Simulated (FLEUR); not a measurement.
# CeS: parallel and opposed starts

Wanted: the moments of CeS and the energy of each order that was tried.

Calculated with FLEUR MaX-R8.1; PBE with U = 6 eV on Ce f; all-electron FLAPW, Dirac cores, scalar-relativistic bands.

### 1. The structure

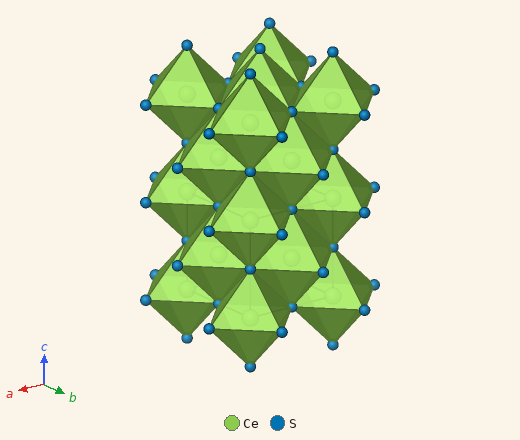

Start, viewed from a free direction; cerium green, sulfur blue. 1×1×2 cells are drawn. This picture shows the conventional cell, with its axes. Some periodic images of atoms are drawn too.

As a file:

```cif
data_structure
_symmetry_space_group_name_H-M 'P 1'
_symmetry_Int_Tables_number 1
_cell_length_a 4.0857
_cell_length_b 4.0857
_cell_length_c 4.0857
_cell_angle_alpha 60.000
_cell_angle_beta 60.000
_cell_angle_gamma 60.000
_cell_volume 48.23
loop_
_atom_site_label
_atom_site_type_symbol
_atom_site_fract_x
_atom_site_fract_y
_atom_site_fract_z
_atom_site_occupancy
Ce1 Ce 0.00000 0.00000 0.00000 1
S2 S 0.50000 0.50000 0.50000 1
```

### 2. Start 1: ferro +

The parallel start comes first: it shows whether parallel moments hold. The U counters the self-interaction that shrinks the moments of a localised shell.

The file n_mmp_mat seeds the f occupations with whole cubic orbitals by Hund's first rule, so that the U acts from the first pass. inpgen writes inp.xml from crystal.txt; cutoffs, mixing, functional, smearing and local orbitals are then set in the file. The k list default-1 (kpts.xml, not shown) is a Γ-centred 6×6×6 mesh; where the ranks do not divide the number of points, some are split in two of half the weight.

Input file inp.xml:

```
<?xml version="1.0" encoding="UTF-8" standalone="no"?>
<fleurInput fleurInputVersion="0.39">
   <comment>
      CeS
   </comment>
   <calculationSetup>
      <cutoffs Kmax="3.6" Gmax="10.8" GmaxXC="10.8" numbands="0"/>
      <scfLoop itmax="130" minDistance="0.0001" maxIterBroyd="15" imix="Anderson" alpha="0.05" precondParam="0.0" spinf="2.0" sdNocoIR="T"/>
      <coreElectrons ctail="T" frcor="F" kcrel="0" coretail_lmax="0"/>
      <xcFunctional name="pbe" relativisticCorrections="F"/>
      <magnetism jspins="2"/>
      <soc l_soc="F" theta="0.0" phi="0.0" spav="F"/>
      <expertModes spex="0" secvar="F"/>
      <geometryOptimization l_f="F" forcealpha="1.0" forcemix="BFGS" epsdisp="0.00001" epsforce="0.00001"/>
      <ldaU l_linMix="F" mixParam="0.05" spinf="1.0"/>
   </calculationSetup>
   <cell>
      <bzIntegration valenceElectrons="18.0" mode="hist" fermiSmearingEnergy="0.00183747">
         <kPointListSelection listName="default-1"/>
         <xi:include xmlns:xi="http://www.w3.org/2001/XInclude" href="kpts.xml"> </xi:include>
      </bzIntegration>
      <xi:include xmlns:xi="http://www.w3.org/2001/XInclude" href="sym.xml"> </xi:include>
      <bulkLattice scale="1.0">
         <bravaisMatrix>
            <row-1>    0.0000000000000000     5.4594187739693991     5.4594187739693991</row-1>
            <row-2>    5.4594187739693991     0.0000000000000000     5.4594187739693991</row-2>
            <row-3>    5.4594187739693991     5.4594187739693991     0.0000000000000000</row-3>
         </bravaisMatrix>
      </bulkLattice>
   </cell>
   <atomSpecies>
      <species name="Cerium (Ce1.000" element="Ce" atomicNumber="58">
         <mtSphere radius="2.8" gridPoints="925" logIncrement="0.014"/>
         <atomicCutoffs lmax="10" lnonsphr="8"/>
         <electronConfig flipSpins="F">
            <coreConfig>(1s1/2) (2s1/2) (2p1/2) (2p3/2) (3s1/2) (3p1/2) (3p3/2) (4s1/2) (3d3/2) (3d5/2) (4p1/2) (4p3/2) (4d3/2) (4d5/2)</coreConfig>
            <valenceConfig>(5s1/2) (5p1/2) (5p3/2) (6s1/2) (5d3/2) (5d5/2) (4f5/2) (4f7/2)</valenceConfig>
            <stateOccupation state="(5d3/2)" spinUp="0.2" spinDown="0.2"/>
            <stateOccupation state="(5d5/2)" spinUp="0.3" spinDown="0.3"/>
            <stateOccupation state="(4f5/2)" spinUp="0.4285714285714" spinDown="0.0"/>
            <stateOccupation state="(4f7/2)" spinUp="0.5714285714286" spinDown="0.0"/>
         </electronConfig>
         <energyParameters s="6" p="6" d="5" f="4"/>
         <ldaU l="3" U="6.0" J="0.0" l_amf="F"/>
         <lo type="SCLO" l="0" n="5" eDeriv="0"/>
         <lo type="SCLO" l="1" n="5" eDeriv="0"/>
      </species>
      <species name="Sulfur (S)" element="S" atomicNumber="16">
         <mtSphere radius="2.1" gridPoints="695" logIncrement="0.017"/>
         <atomicCutoffs lmax="8" lnonsphr="6"/>
         <electronConfig flipSpins="F">
            <coreConfig>(1s1/2) (2s1/2) (2p1/2) (2p3/2)</coreConfig>
            <valenceConfig>(3s1/2) (3p1/2) (3p3/2)</valenceConfig>
            <stateOccupation state="(3p1/2)" spinUp="0.666667" spinDown="0.666667"/>
            <stateOccupation state="(3p3/2)" spinUp="1.333333" spinDown="1.333333"/>
         </electronConfig>
         <energyParameters s="3" p="3" d="3" f="4"/>
      </species>
   </atomSpecies>
   <atomGroups>
      <atomGroup species="Cerium (Ce1.000">
         <relPos label="                   1">.0000000000 .0000000000 .0000000000</relPos>
         <force calculate="T" relaxXYZ="TTT"/>
      </atomGroup>
      <atomGroup species="Sulfur (S)">
         <relPos label="                   2">1.000/2.000 1.000/2.000 1.000/2.000</relPos>
         <force calculate="T" relaxXYZ="TTT"/>
      </atomGroup>
   </atomGroups>
   <output dos="F" band="F" slice="F">
      <bandDOS minEnergy="-.5*Htr" maxEnergy="0.5*Htr" sigma="0.015" storeEVData="T"/>
      <plotting iplot="0" polar="F">
         <plot TwoD="T" vec1="  1.0  0.0  0.0" vec2="  0.0  1.0  0.0" vec3="  0.0  0.0  1.0" zero="  0.0  0.0  0.0" file="plot"/>
      </plotting>
      <moessbauerParams electricFieldGradient="F" isomerShift="F" coreHyperfine="F" valenceHyperfine="F"/>
   </output>
</fleurInput>
```

Input file crystal.txt:

```
CeS
&input film=F cartesian=F /
0.00000000000  2.88900000000  2.88900000000
2.88900000000  0.00000000000  2.88900000000
2.88900000000  2.88900000000  0.00000000000
1.8897261246
1.0 1.0 1.0

2
58 0.00000000000  0.00000000000  0.00000000000 : 1.000
16 0.50000000000  0.50000000000  0.50000000000

&kpt div1=6 div2=6 div3=6 gamma=T /
```

The run is started by

```bash
> OMP_NUM_THREADS=1 inpgen -f crystal.txt > inpgen.log  # inp.xml is then edited as shown
> OMP_NUM_THREADS=1 mpirun -n 4 fleur_MPI > fleur.log
```

Log:

```text
Welcome to FLEUR        (www.flapw.de)
      MaX-Release 8.1          (www.max-centre.eu)

 ========== k-point set info ==========
 Selected k-point list: default-1
 k-point list type: mesh
 6 x 6 x 6
 Number of k points: 16

 ------------Calculation Setup---------------------------
 Number of MPI-tasks      :            4
 Number of PE/node        :            4
 Number of OMP-threads    :            1
 k-points in parallel     :            4
 pe's per k-point         :            1
 No of k-point loops      :            4
 Eigenvalue solver        :       lapack
 Number of basis functions:          280
 Approximate size of matrices (H+S) per k-point:         0.001 GB
 --------------------------------------------------------
 Iteration:     1   Distance:      18.94664482 me/bohr^3
 Iteration:     2   Distance:      17.94075137 me/bohr^3
 Iteration:     3   Distance:       5.97153414 me/bohr^3
 Iteration:     4   Distance:       1.19834467 me/bohr^3
 Iteration:     5   Distance:       0.68066188 me/bohr^3
 Iteration:     6   Distance:       0.17500865 me/bohr^3
 Iteration:     7   Distance:       0.15087249 me/bohr^3
 Iteration:     8   Distance:       0.03022993 me/bohr^3
 Iteration:     9   Distance:       0.01110865 me/bohr^3
 Iteration:    10   Distance:       0.00400132 me/bohr^3
 Iteration:    11   Distance:       0.00123446 me/bohr^3
 Iteration:    12   Distance:       0.00117748 me/bohr^3
 Iteration:    13   Distance:       0.00020253 me/bohr^3
 Iteration:    14   Distance:       0.00003989 me/bohr^3

 ********************************************************************
 Run finished successfully
 Stop message:
   all done
 ********************************************************************

--- out.xml (last complete iteration) ---
<iteration numberForCurrentRun="   14" overallNumber="   14">
         [... left out ...]
         <bandgap value="0.0508009221" units="eV"/>
         <sumValenceSingleParticleEnergies value="-1.6576993084" units="Htr"/>
         <FermiEnergy value="0.3976219067" units="Htr"/>
         <valenceDensity>
            <mtCharges spin="1">
               <mtCharge atomType="1" total="5.3676267" s="1.0264447" p="2.8737151" d="0.4285120" f="1.0341966"/>
               <mtCharge atomType="2" total="2.1480116" s="0.7233994" p="1.3964208" d="0.0267185" f="0.0012217"/>
            </mtCharges>
            <mtCharges spin="2">
               <mtCharge atomType="1" total="4.3578614" s="1.0252542" p="2.8688626" d="0.4058008" f="0.0530803"/>
               <mtCharge atomType="2" total="2.1579167" s="0.7243309" p="1.4058683" d="0.0262886" f="0.0011944"/>
            </mtCharges>
            <spinDependentCharge spin="1" total="9.5160994" interstitial="2.0004612" mtSpheres="7.5156382"/>
            <spinDependentCharge spin="2" total="8.4839006" interstitial="1.9681224" mtSpheres="6.5157782"/>
            <totalCharge value="18.0000000000"/>
         </valenceDensity>
         [... left out ...]
         <allElectronCharges>
            <spinDependentCharge spin="1" total="37.5160994" interstitial="2.0005965" mtSpheres="35.5155028"/>
            <spinDependentCharge spin="2" total="36.4839006" interstitial="1.9682595" mtSpheres="34.5156411"/>
            <totalCharge value="73.9999999820"/>
         </allElectronCharges>
         <magneticMomentsInMTSpheres units="muBohr">
            <globalMagMoment atomType="1" vec="0.00000   0.00000   1.00977"/>
            <localMagMoment atomType="1" vec="0.00000   0.00000   1.00977"/>
            <globalMagMoment atomType="2" vec="0.00000   0.00000  -0.00991"/>
            <localMagMoment atomType="2" vec="0.00000   0.00000  -0.00991"/>
         </magneticMomentsInMTSpheres>
         <moessbauerParams unitsHFF="kG" unitsIS="e/bohr^3" unitsEFG="Htr/bohr^2">
         </moessbauerParams>
         <totalEnergy value="    -9264.6915077471" units="Htr">
            <sumOfEigenvalues value="    -5688.7420253253">
               <coreElectrons value="-5687.0843260169"/>
               <valenceElectrons value="-1.6576993084"/>
            </sumOfEigenvalues>
            <densityCoulombPotentialIntegral value="-15293.3894462678"/>
            <densityEffectivePotentialIntegral value="-15601.3858480251"/>
            <chargeDenXCDenIntegral value="-236.0710822642"/>
            <FockExchangeEnergyValence value="0.0000000000"/>
            <FockExchangeEnergyCore value="0.0000000000"/>
            <atomTypeDependentContributions atomType="1">
               <electronNucleiInteractionDifferentMTs value="10782.5227237349"/>
               <MadelungTerm value="-31.6806156234"/>
            </atomTypeDependentContributions>
            <atomTypeDependentContributions atomType="2">
               <electronNucleiInteractionDifferentMTs value="471.7278413583"/>
               <MadelungTerm value="-8.7436950981"/>
            </atomTypeDependentContributions>
            <dftUCorrection value="-0.1053507659"/>
            <tkbTimesEntropy value="0.0002024789"/>
            <freeEnergy value="-9264.6917102260"/>
            <extrapolationTo0K value="-9264.6916089865"/>
         </totalEnergy>
         <ldaUDensityMatrix>
            <densityMatrixFor spin="1" atomType="1" uIndex="1" l="3" U="6.00000000" J="0.00000000">
               (+0.01076,+0.00000) (+0.00000,+0.00000) (+0.00000,+0.00000) (+0.00000,+0.00000) (+0.00469,+0.00000) (+0.00000,+0.00000) (+0.00000,+0.00000)
               (+0.00000,+0.00000) (+0.49081,+0.00000) (+0.00000,+0.00000) (+0.00000,+0.00000) (+0.00000,+0.00000) (-0.48611,+0.00000) (+0.00000,+0.00000)
               (+0.00000,+0.00000) (+0.00000,+0.00000) (+0.00834,+0.00000) (+0.00000,+0.00000) (+0.00000,+0.00000) (+0.00000,+0.00000) (+0.00469,+0.00000)
               (+0.00000,+0.00000) (+0.00000,+0.00000) (+0.00000,+0.00000) (+0.01439,+0.00000) (+0.00000,+0.00000) (+0.00000,+0.00000) (+0.00000,+0.00000)
               (+0.00469,+0.00000) (+0.00000,+0.00000) (+0.00000,+0.00000) (+0.00000,+0.00000) (+0.00834,+0.00000) (+0.00000,+0.00000) (+0.00000,+0.00000)
               (+0.00000,+0.00000) (-0.48611,+0.00000) (+0.00000,+0.00000) (+0.00000,+0.00000) (+0.00000,+0.00000) (+0.49081,+0.00000) (+0.00000,+0.00000)
               (+0.00000,+0.00000) (+0.00000,+0.00000) (+0.00469,+0.00000) (+0.00000,+0.00000) (+0.00000,+0.00000) (+0.00000,+0.00000) (+0.01076,+0.00000)
            </densityMatrixFor>
            <densityMatrixFor spin="2" atomType="1" uIndex="1" l="3" U="6.00000000" J="0.00000000">
               (+0.00943,+0.00000) (+0.00000,+0.00000) (+0.00000,+0.00000) (+0.00000,+0.00000) (+0.00388,+0.00000) (+0.00000,+0.00000) (+0.00000,+0.00000)
               (+0.00000,+0.00000) (+0.00346,+0.00000) (+0.00000,+0.00000) (+0.00000,+0.00000) (+0.00000,+0.00000) (+0.00096,+0.00000) (+0.00000,+0.00000)
               (+0.00000,+0.00000) (+0.00000,+0.00000) (+0.00743,+0.00000) (+0.00000,+0.00000) (+0.00000,+0.00000) (+0.00000,+0.00000) (+0.00388,+0.00000)
               (+0.00000,+0.00000) (+0.00000,+0.00000) (+0.00000,+0.00000) (+0.01244,+0.00000) (+0.00000,+0.00000) (+0.00000,+0.00000) (+0.00000,+0.00000)
               (+0.00388,+0.00000) (+0.00000,+0.00000) (+0.00000,+0.00000) (+0.00000,+0.00000) (+0.00743,+0.00000) (+0.00000,+0.00000) (+0.00000,+0.00000)
               (+0.00000,+0.00000) (+0.00096,+0.00000) (+0.00000,+0.00000) (+0.00000,+0.00000) (+0.00000,+0.00000) (+0.00346,+0.00000) (+0.00000,+0.00000)
               (+0.00000,+0.00000) (+0.00000,+0.00000) (+0.00388,+0.00000) (+0.00000,+0.00000) (+0.00000,+0.00000) (+0.00000,+0.00000) (+0.00943,+0.00000)
            </densityMatrixFor>
         </ldaUDensityMatrix>
         <ldaUDensityMatrixConvergence>
            <distance spin="1" distance="0.000001"/>
            <distance spin="2" distance="0.000000"/>
         </ldaUDensityMatrixConvergence>
         <densityConvergence units="me/bohr^3">
            <chargeDensity spin="1" distance="0.0000337813"/>
            <chargeDensity spin="2" distance="0.0000167440"/>
            <overallChargeDensity distance="0.0000398939"/>
            <spinDensity distance="0.0000353772"/>
         </densityConvergence>
      </iteration>
```

It took 7.9 s on 4 MPI ranks of Arm Neoverse V2, shared host; peak memory 0.23 GiB; 31 s of CPU time.

Spin moment in the muffin-tin sphere by atom:

```csv
atom,spin moment in the muffin-tin sphere (μB)
Ce1,1.01
S2,-0.01
```

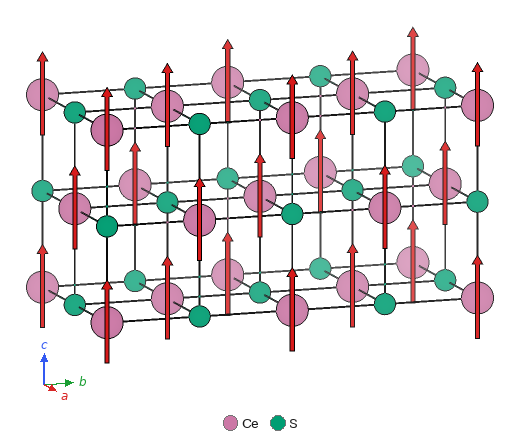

Spin moment in the muffin-tin sphere as arrows, the longest 1.01 μB. Up and down stand for the sign. Arrows give size and sign along the axis of quantisation, drawn up and down the page. 1×2×1 conventional cells are drawn. Some periodic images of atoms are drawn too.

Read from the output:

| Item | Value |
| --- | --- |
| free energy | -252105.1046 eV |
| program's band gap on this mesh (in a metal only a level spacing) | 0.05080 eV |
| magnetization | 1.032 μB |
| final state | ferromagnetic |

After 14 cycles the largest moment stands at 1.01 μB.

(Part 1 of 3 ends here.)

[Logs and program files are shortened in this print: banners, set-up blocks, solver, clock and traceback lines can be left out without a mark of their own.]

[Logs are printed without paths, hosts, clocks, repeated set-up lines and the standing remarks that a program may print on its own settings, such as how far it seeks lower states.]

[Hosts, paths, dates, database ids (printed as entryN), source tags and the programs' standing remarks are cut or masked in the printed files.]

[Where a cell is said to come from a database of computed structures, the database is the Materials Project.]
